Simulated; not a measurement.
**BCl+ (doublet): the correlation ladder, cc-pVDZ**

How much of the correlation energy of BCl+ (doublet) does each wave-function method recover here?

Computed with an electronic-structure code, Gaussian basis. Level: cc-pVDZ, core rule «outside noble gas», up to 6 orbitals frozen.

Plan: UHF; CCSD(T) on ROHF; CCSD(T) on UHF; BCCD(T) on ROHF; CISD; CCSDT(Q) on ROHF; CCSDT(Q) on UHF; CISDTQ; CCSDTQ on ROHF; CCSDTQ on UHF; CASSCF and MRCISD+Q, 9 electrons in 8 orbitals; CASSCF and MRCISD+Q(relaxed), 9 electrons in 8 orbitals; CASSCF and NEVPT2, 9 electrons in 8 orbitals.

7 further runs of the same task are left out: 3 for a known fault of the program, 4 set aside as unsound or not needed.

### Step 1. What is computed

The geometry is a PBE0/def2-TZVP stationary point (not a proven minimum) of the parent state, kept for this charge and spin.

2 atoms, charge 1, spin multiplicity 2.

Atoms are counted from 1 here; the program's logs count them from 0.

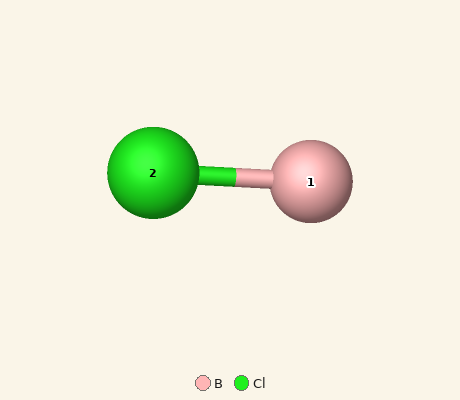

The structure; boron pink, chlorine green; atoms are numbered from 1 in the order of the file.

In the tables R marks a restricted open-shell determinant and U an unrestricted one; 'valence' is the active space of 9 electrons in 8 orbitals; energies count from the table's Hartree-Fock row.

### Step 2. UHF

Input file in.yaml:

```yaml
crystal:
  periodic: [false, false, false]
  atoms:
    - {symbol: B, position_ang: [0.000000, 0.000000, 0.000000]}
    - {symbol: Cl, position_ang: [0.000000, 0.000000, 1.696600]}
basis:
  gaussian: {orbitals: cc-pVDZ}
total_charge: 1
magnetization: {spin_polarized: true, initial_magnetization: 1}
hamiltonian: {xc: hf}
output: {orbitals: {seedname: orbitals}}
```

Started as:

```bash
> dft run in.yaml --threads 1 --pin off --events-out ev --progress --plain --max-ram 2816MiB --backend cpu
```

The program printed:

```text
Functional definition: HF
  name "HF"
  cite "Fock, Z. Phys. 61, 126 (1930) doi:10.1007/BF01340294"
  parent pbe
  exchange = exact_x
  correlation = 0
329 factors; integrals over basis functions are off by at most 8.4e-4 eV
mean field evaluation 1: about -13162.0083 eV, gradient 1.9e1 eV
mean field evaluation 2: about -13162.0488 eV, gradient 1.9e1 eV
mean field evaluation 4: about -13164.8833 eV, gradient 2.5e0 eV
mean field evaluation 8: about -13165.0327 eV, gradient 4.0e-1 eV
mean field evaluation 16: about -13165.0381 eV, gradient 1.1e-5 eV
mean field -13165.03811790 eV, -483.8062272496 hartree, gradient 1.1e-5 eV, S^2 0.759551; 0 other end points of the search recorded, 0 dependent functions left out
reference -13165.03811790 eV, -483.8062272496 hartree; 11, 10 occupied and 21, 22 virtual orbitals, 329 factors
Total energy: -13165.03811790 eV, -483.8062272496 hartree
```

Run time: 0.22 s. Hardware: 1 thread of AMD EPYC 7R13, shared host.

From the report: ⟨S²⟩ of the determinant 0.760 (pure doublet: 0.75).

### Step 3. CCSD(T) on ROHF

Input file in.yaml:

```yaml
crystal:
  periodic: [false, false, false]
  atoms:
    - {symbol: B, position_ang: [0.000000, 0.000000, 0.000000]}
    - {symbol: Cl, position_ang: [0.000000, 0.000000, 1.696600]}
basis:
  gaussian: {orbitals: cc-pVDZ}
total_charge: 1
magnetization: {spin_polarized: false, initial_magnetization: 1}
correlation: {method: ccsd_t, electrons: outside_noble_gas}
output: {forces: true}
```

Same command.

The program printed:

```text
Functional definition: HF
  name "HF"
  cite "Fock, Z. Phys. 61, 126 (1930) doi:10.1007/BF01340294"
  parent pbe
  exchange = exact_x
  correlation = 0
329 factors; integrals over basis functions are off by at most 8.4e-4 eV
mean field evaluation 1: about -13162.0716 eV, gradient 2.4e1 eV
mean field evaluation 2: about -13162.1117 eV, gradient 2.4e1 eV
mean field evaluation 4: about -13164.8928 eV, gradient 2.3e0 eV
mean field evaluation 8: about -13165.0014 eV, gradient 1.2e-1 eV
mean field evaluation 16: about -13163.7155 eV, gradient 1.7e1 eV
mean field evaluation 32: about -13161.0697 eV, gradient 1.4e-3 eV
mean field -13165.00148624 eV, -483.8048810607 hartree, gradient 1.6e-6 eV, S^2 0.750000; 0 other end points of the search recorded, 0 dependent functions left out
6 core orbitals not correlated: weight in the atoms' cores, before any rotation towards them, 1.000 or more for the frozen orbitals, at most 0.000 for the correlated occupied ones
reference -13165.00148624 eV, -483.8048810607 hartree; 5, 4 occupied and 21, 22 virtual orbitals, 329 factors
second order -4.72889702 eV of doubles, -0.01723901 eV of singles
cycle   1  -5.00525480 eV  change   -2.6e-1 eV  update   8.2e-2
cycle   2  -5.17540703 eV  change   -1.7e-1 eV  update   3.0e-2
cycle   3  -5.25313758 eV  change   -7.8e-2 eV  update   2.2e-2
cycle   4  -5.24859924 eV  change    4.5e-3 eV  update   5.1e-3
cycle   5  -5.24899138 eV  change   -3.9e-4 eV  update   1.6e-3
cycle   6  -5.24945115 eV  change   -4.6e-4 eV  update   6.5e-4
cycle   7  -5.24966690 eV  change   -2.2e-4 eV  update   3.3e-4
cycle   8  -5.24975021 eV  change   -8.3e-5 eV  update   1.4e-4
cycle   9  -5.24972827 eV  change    2.2e-5 eV  update   6.5e-5
cycle  10  -5.24972702 eV  change    1.3e-6 eV  update   2.5e-5
cycle  11  -5.24972919 eV  change   -2.2e-6 eV  update   7.9e-6
cycle  12  -5.24972654 eV  change    2.7e-6 eV  update   2.3e-6
cycle  13  -5.24972415 eV  change    2.4e-6 eV  update   8.2e-7
perturbative correction -0.21713861 eV, -0.0079796968 hartree
the calculation of the forces begins
Total energy: -13170.46834900 eV, -484.0057845616 hartree
Atom 0 at     0.000000     0.000000     0.000000 Å, force    -0.000000     0.000000     2.390373 eV/Å
Atom 1 at     0.000000     0.000000     1.696600 Å, force    -0.000000    -0.000000    -2.390373 eV/Å
Dipole moment:     0.000000    -0.000000    -0.681114 e Å
```

Wall time 0.91 s (1 thread of AMD EPYC 7R13, shared host).

From the report: correlation -5.4669 eV; T1 0.031; largest double amplitude 0.05.

### Step 4. CCSD(T) on UHF

in.yaml: that of step 3 with these lines changed.

```diff
@@ -8,3 +8,3 @@
 total_charge: 1
-magnetization: {spin_polarized: false, initial_magnetization: 1}
+magnetization: {spin_polarized: true, initial_magnetization: 1}
 correlation: {method: ccsd_t, electrons: outside_noble_gas}
```

Launched as before.

The program printed:

```text
Functional definition: HF
  name "HF"
  cite "Fock, Z. Phys. 61, 126 (1930) doi:10.1007/BF01340294"
  parent pbe
  exchange = exact_x
  correlation = 0
329 factors; integrals over basis functions are off by at most 8.4e-4 eV
mean field evaluation 1: about -13162.0083 eV, gradient 1.9e1 eV
mean field evaluation 2: about -13162.0488 eV, gradient 1.9e1 eV
mean field evaluation 4: about -13164.8833 eV, gradient 2.5e0 eV
mean field evaluation 8: about -13165.0327 eV, gradient 4.0e-1 eV
mean field evaluation 16: about -13165.0381 eV, gradient 6.7e-6 eV
mean field evaluation 32: about -13161.1876 eV, gradient 1.5e-1 eV
mean field evaluation 64: about -13161.1884 eV, gradient 8.1e-4 eV
mean field -13165.03811790 eV, -483.8062272496 hartree, gradient 6.7e-6 eV, S^2 0.759551; 0 other end points of the search recorded, 0 dependent functions left out
6 core orbitals not correlated: weight in the atoms' cores, before any rotation towards them, 1.000 or more for the frozen orbitals, at most 0.000 for the correlated occupied ones
reference -13165.03811790 eV, -483.8062272496 hartree; 5, 4 occupied and 21, 22 virtual orbitals, 329 factors
second order -4.72890906 eV of doubles, -0.00000000 eV of singles
cycle   1  -4.98134873 eV  change   -2.5e-1 eV  update   7.9e-2
cycle   2  -5.14431848 eV  change   -1.6e-1 eV  update   2.8e-2
cycle   3  -5.21495583 eV  change   -7.1e-2 eV  update   2.0e-2
cycle   4  -5.21166879 eV  change    3.3e-3 eV  update   5.2e-3
cycle   5  -5.21203323 eV  change   -3.6e-4 eV  update   2.0e-3
cycle   6  -5.21289701 eV  change   -8.6e-4 eV  update   9.4e-4
cycle   7  -5.21328673 eV  change   -3.9e-4 eV  update   4.7e-4
cycle   8  -5.21336941 eV  change   -8.3e-5 eV  update   1.7e-4
cycle   9  -5.21334213 eV  change    2.7e-5 eV  update   6.1e-5
cycle  10  -5.21333857 eV  change    3.6e-6 eV  update   2.3e-5
cycle  11  -5.21334007 eV  change   -1.5e-6 eV  update   8.1e-6
cycle  12  -5.21333719 eV  change    2.9e-6 eV  update   3.0e-6
cycle  13  -5.21333430 eV  change    2.9e-6 eV  update   1.2e-6
perturbative correction -0.21656526 eV, -0.0079586264 hartree
the calculation of the forces begins
Total energy: -13170.46801746 eV, -484.0057723777 hartree
Atom 0 at     0.000000     0.000000     0.000000 Å, force    -0.000000    -0.000000     2.390762 eV/Å
Atom 1 at     0.000000     0.000000     1.696600 Å, force     0.000000    -0.000000    -2.390762 eV/Å
Dipole moment:    -0.000000    -0.000000    -0.681607 e Å
```

Wall time 0.91 s (1 thread of AMD EPYC 7R13, shared host).

From the report: ⟨S²⟩ of the determinant 0.760 (pure doublet: 0.75); correlation -5.4299 eV; T1 0.027; largest double amplitude 0.05.

### Step 5. BCCD(T) on ROHF

Input file in.yaml:

```yaml
crystal:
  periodic: [false, false, false]
  atoms:
    - {symbol: B, position_ang: [0.000000, 0.000000, 0.000000]}
    - {symbol: Cl, position_ang: [0.000000, 0.000000, 1.696600]}
basis:
  gaussian: {orbitals: cc-pVDZ}
total_charge: 1
magnetization: {spin_polarized: false, initial_magnetization: 1}
correlation: {method: bccd_t, electrons: outside_noble_gas}
```

The command is unchanged.

The program printed:

```text
Functional definition: HF
  name "HF"
  cite "Fock, Z. Phys. 61, 126 (1930) doi:10.1007/BF01340294"
  parent pbe
  exchange = exact_x
  correlation = 0
329 factors; integrals over basis functions are off by at most 8.4e-4 eV
mean field evaluation 1: about -13162.0716 eV, gradient 2.4e1 eV
mean field evaluation 2: about -13162.1117 eV, gradient 2.4e1 eV
mean field evaluation 4: about -13164.8928 eV, gradient 2.3e0 eV
mean field evaluation 8: about -13165.0014 eV, gradient 1.2e-1 eV
mean field evaluation 16: about -13163.7155 eV, gradient 1.7e1 eV
mean field evaluation 32: about -13161.0697 eV, gradient 1.4e-3 eV
mean field -13165.00148624 eV, -483.8048810607 hartree, gradient 1.6e-6 eV, S^2 0.750000; 0 other end points of the search recorded, 0 dependent functions left out
6 core orbitals not correlated: weight in the atoms' cores, before any rotation towards them, 1.000 or more for the frozen orbitals, at most 0.000 for the correlated occupied ones
reference -13165.00148624 eV, -483.8048810607 hartree; 5, 4 occupied and 21, 22 virtual orbitals, 329 factors
second order -4.72889702 eV of doubles, -0.01723901 eV of singles
cycle   1  -5.02162288 eV  change   -2.8e-1 eV  update   8.2e-2
cycle   2  -5.17576638 eV  change   -1.5e-1 eV  update   3.0e-2
cycle   3  -5.23506960 eV  change   -5.9e-2 eV  update   2.3e-2
cycle   4  -5.22225818 eV  change    1.3e-2 eV  update   6.3e-3
cycle   5  -5.21949717 eV  change    2.8e-3 eV  update   2.3e-3
cycle   6  -5.22008963 eV  change   -5.9e-4 eV  update   7.4e-4
cycle   7  -5.22015765 eV  change   -6.8e-5 eV  update   3.1e-4
cycle   8  -5.22029243 eV  change   -1.3e-4 eV  update   1.1e-4
cycle   9  -5.22030697 eV  change   -1.5e-5 eV  update   4.8e-5
cycle  10  -5.22029003 eV  change    1.7e-5 eV  update   2.2e-5
cycle  11  -5.22028932 eV  change    7.1e-7 eV  update   9.1e-6
perturbative correction -0.24647780 eV, -0.0090578920 hartree
Total energy: -13170.46825336 eV, -484.0057810468 hartree
```

Run time: 0.76 s. Hardware: 1 thread of AMD EPYC 7R13, shared host.

From the report: correlation -5.4668 eV; largest double amplitude 0.05.

### Step 6. CISD

in.yaml: that of step 5 with these lines changed.

```diff
@@ -9,2 +9,2 @@
 magnetization: {spin_polarized: false, initial_magnetization: 1}
-correlation: {method: bccd_t, electrons: outside_noble_gas}
+correlation: {active_space: {ras: {orbitals: [4, 1, 21], electrons: 9, max_holes: 2, max_particles: 2}, fixed_orbitals: true}}
```

Same command.

The program printed:

```text
Functional definition: HF
  name "HF"
  cite "Fock, Z. Phys. 61, 126 (1930) doi:10.1007/BF01340294"
  parent pbe
  exchange = exact_x
  correlation = 0
329 factors; integrals over basis functions are off by at most 8.4e-4 eV
mean field evaluation 1: about -13162.0716 eV, gradient 2.4e1 eV
mean field evaluation 2: about -13162.1117 eV, gradient 2.4e1 eV
mean field evaluation 4: about -13164.8928 eV, gradient 2.3e0 eV
mean field evaluation 8: about -13165.0014 eV, gradient 1.2e-1 eV
mean field -13165.00148624 eV, -483.8048810607 hartree, gradient 1.6e-6 eV, S^2 0.750000; 0 other end points of the search recorded, 0 dependent functions left out
reference -13165.00148624 eV, -483.8048810607 hartree; 11, 10 occupied and 21, 22 virtual orbitals, 329 factors
state -13169.97028371 eV, -483.9874809999 hartree
Total energy: -13169.97028371 eV, -483.9874809999 hartree
```

Run time: 0.57 s. Hardware: 1 thread of AMD EPYC 7R13, shared host.

From the report: 4,970 determinants.

### Step 7. CCSDT(Q) on ROHF

in.yaml: that of step 6 with these lines changed.

```diff
@@ -9,2 +9,2 @@
 magnetization: {spin_polarized: false, initial_magnetization: 1}
-correlation: {active_space: {ras: {orbitals: [4, 1, 21], electrons: 9, max_holes: 2, max_particles: 2}, fixed_orbitals: true}}
+correlation: {method: ccsdt_q, electrons: outside_noble_gas}
```

Launched as before.

The program printed:

```text
Functional definition: HF
  name "HF"
  cite "Fock, Z. Phys. 61, 126 (1930) doi:10.1007/BF01340294"
  parent pbe
  exchange = exact_x
  correlation = 0
585 factors; integrals over basis functions are off by at most 2.0e-7 eV
mean field evaluation 1: about -13162.0782 eV, gradient 2.4e1 eV
mean field evaluation 2: about -13162.1105 eV, gradient 2.4e1 eV
mean field evaluation 4: about -13164.8962 eV, gradient 2.3e0 eV
mean field evaluation 8: about -13165.0014 eV, gradient 1.1e-1 eV
mean field evaluation 16: about -13163.7286 eV, gradient 1.7e1 eV
mean field evaluation 32: about -13161.0697 eV, gradient 1.5e-3 eV
mean field -13165.00151564 eV, -483.8048821414 hartree, gradient 1.3e-6 eV, S^2 0.750000; 0 other end points of the search recorded, 0 dependent functions left out
6 core orbitals not correlated: weight in the atoms' cores, before any rotation towards them, 1.000 or more for the frozen orbitals, at most 0.000 for the correlated occupied ones
reference -13165.00151564 eV, -483.8048821414 hartree; 5, 4 occupied and 21, 22 virtual orbitals, 585 factors
second order -4.72890853 eV of doubles, -0.01723909 eV of singles
cycle   1  -5.00526202 eV  change   -2.6e-1 eV  update   9.4e-2
cycle   2  -5.25859979 eV  change   -2.5e-1 eV  update   5.2e-2
cycle   3  -5.52572963 eV  change   -2.7e-1 eV  update   3.1e-2
cycle   4  -5.49328250 eV  change    3.2e-2 eV  update   9.6e-3
cycle   5  -5.48831170 eV  change    5.0e-3 eV  update   5.2e-3
cycle   6  -5.49411967 eV  change   -5.8e-3 eV  update   2.7e-3
cycle   7  -5.49594786 eV  change   -1.8e-3 eV  update   1.6e-3
cycle   8  -5.49593799 eV  change    9.9e-6 eV  update   9.3e-4
cycle   9  -5.49635583 eV  change   -4.2e-4 eV  update   5.1e-4
cycle  10  -5.49630745 eV  change    4.8e-5 eV  update   1.9e-4
cycle  11  -5.49648410 eV  change   -1.8e-4 eV  update   9.5e-5
cycle  12  -5.49650673 eV  change   -2.3e-5 eV  update   4.2e-5
cycle  13  -5.49648265 eV  change    2.4e-5 eV  update   1.6e-5
cycle  14  -5.49649167 eV  change   -9.0e-6 eV  update   7.7e-6
cycle  15  -5.49649011 eV  change    1.6e-6 eV  update   4.1e-6
cycle  16  -5.49649173 eV  change   -1.6e-6 eV  update   2.0e-6
cycle  17  -5.49649334 eV  change   -1.6e-6 eV  update   1.2e-6
cycle  18  -5.49649399 eV  change   -6.5e-7 eV  update   5.9e-7
perturbative correction -0.00858881 eV, -0.0003156331 hartree
Total energy: -13170.50659845 eV, -484.0071902029 hartree
```

Wall time 4.7 s (1 thread of AMD EPYC 7R13, shared host).

From the report: correlation -5.5051 eV; T1 0.033; largest double amplitude 0.06.

### Step 8. CCSDT(Q) on UHF

in.yaml: that of step 7 with these lines changed.

```diff
@@ -8,3 +8,3 @@
 total_charge: 1
-magnetization: {spin_polarized: false, initial_magnetization: 1}
+magnetization: {spin_polarized: true, initial_magnetization: 1}
 correlation: {method: ccsdt_q, electrons: outside_noble_gas}
```

Launched as before.

The program printed:

```text
Functional definition: HF
  name "HF"
  cite "Fock, Z. Phys. 61, 126 (1930) doi:10.1007/BF01340294"
  parent pbe
  exchange = exact_x
  correlation = 0
585 factors; integrals over basis functions are off by at most 2.0e-7 eV
mean field evaluation 1: about -13162.0147 eV, gradient 1.9e1 eV
mean field evaluation 2: about -13162.0474 eV, gradient 1.9e1 eV
mean field evaluation 4: about -13164.8869 eV, gradient 2.5e0 eV
mean field evaluation 8: about -13165.0328 eV, gradient 4.0e-1 eV
mean field evaluation 16: about -13165.0381 eV, gradient 2.4e-6 eV
mean field evaluation 32: about -13161.1876 eV, gradient 1.5e-1 eV
mean field evaluation 64: about -13161.1884 eV, gradient 8.0e-4 eV
mean field -13165.03814763 eV, -483.8062283420 hartree, gradient 2.4e-6 eV, S^2 0.759552; 0 other end points of the search recorded, 0 dependent functions left out
6 core orbitals not correlated: weight in the atoms' cores, before any rotation towards them, 1.000 or more for the frozen orbitals, at most 0.000 for the correlated occupied ones
reference -13165.03814763 eV, -483.8062283420 hartree; 5, 4 occupied and 21, 22 virtual orbitals, 585 factors
second order -4.72892040 eV of doubles, -0.00000000 eV of singles
cycle   1  -4.98135553 eV  change   -2.5e-1 eV  update   9.2e-2
cycle   2  -5.22770300 eV  change   -2.5e-1 eV  update   5.0e-2
cycle   3  -5.48128974 eV  change   -2.5e-1 eV  update   2.9e-2
cycle   4  -5.45361648 eV  change    2.8e-2 eV  update   9.6e-3
cycle   5  -5.44968181 eV  change    3.9e-3 eV  update   5.5e-3
cycle   6  -5.45672099 eV  change   -7.0e-3 eV  update   3.1e-3
cycle   7  -5.45929112 eV  change   -2.6e-3 eV  update   1.9e-3
cycle   8  -5.45923777 eV  change    5.3e-5 eV  update   9.8e-4
cycle   9  -5.45949840 eV  change   -2.6e-4 eV  update   4.9e-4
cycle  10  -5.45940112 eV  change    9.7e-5 eV  update   1.8e-4
cycle  11  -5.45951889 eV  change   -1.2e-4 eV  update   9.4e-5
cycle  12  -5.45953781 eV  change   -1.9e-5 eV  update   4.8e-5
cycle  13  -5.45950577 eV  change    3.2e-5 eV  update   2.0e-5
cycle  14  -5.45951982 eV  change   -1.4e-5 eV  update   8.3e-6
cycle  15  -5.45951748 eV  change    2.3e-6 eV  update   4.3e-6
cycle  16  -5.45951919 eV  change   -1.7e-6 eV  update   2.0e-6
cycle  17  -5.45952056 eV  change   -1.4e-6 eV  update   1.2e-6
cycle  18  -5.45952111 eV  change   -5.5e-7 eV  update   6.1e-7
perturbative correction -0.01639101 eV, -0.0006023584 hartree
Total energy: -13170.51405975 eV, -484.0074644006 hartree
```

Run time: 4.1 s. Hardware: 1 thread of AMD EPYC 7R13, shared host.

From the report: ⟨S²⟩ of the determinant 0.760 (pure doublet: 0.75); correlation -5.4759 eV; T1 0.028; largest double amplitude 0.06.

### Step 9. CISDTQ

Input file in.yaml:

```yaml
crystal:
  periodic: [false, false, false]
  atoms:
    - {symbol: B, position_ang: [0.000000, 0.000000, 0.000000]}
    - {symbol: Cl, position_ang: [0.000000, 0.000000, 1.696600]}
basis:
  gaussian: {orbitals: cc-pVDZ}
total_charge: 1
magnetization: {spin_polarized: false, initial_magnetization: 1}
correlation: {active_space: {ras: {orbitals: [4, 1, 21], electrons: 9, max_holes: 4, max_particles: 4}, fixed_orbitals: true}}
```

Started as:

```bash
> dft run in.yaml --threads 2 --pin off --events-out ev --progress --plain --max-ram 16896MiB --backend cuda --devices 0, --max-vram 18GiB
```

The program printed:

```text
Functional definition: HF
  name "HF"
  cite "Fock, Z. Phys. 61, 126 (1930) doi:10.1007/BF01340294"
  parent pbe
  exchange = exact_x
  correlation = 0
329 factors; integrals over basis functions are off by at most 8.4e-4 eV
mean field evaluation 1: about -13162.0716 eV, gradient 2.4e1 eV
mean field evaluation 2: about -13162.1117 eV, gradient 2.4e1 eV
mean field evaluation 4: about -13164.8927 eV, gradient 2.3e0 eV
mean field evaluation 8: about -13165.0014 eV, gradient 1.2e-1 eV
mean field -13165.00148624 eV, -483.8048810607 hartree, gradient 1.6e-6 eV, S^2 0.750000; 0 other end points of the search recorded, 0 dependent functions left out
reference -13165.00148624 eV, -483.8048810607 hartree; 11, 10 occupied and 21, 22 virtual orbitals, 329 factors
state -13170.48407121 eV, -484.0063623421 hartree
Total energy: -13170.48407121 eV, -484.0063623421 hartree
```

Run time: 3.3 s. Hardware: 1 × H100 (card shared with other runs) with 2 threads of AMD EPYC 7R13, shared host; peak host memory 0.87 GiB.

From the report: 1,741,438 determinants.

[end of part 1 of 2]
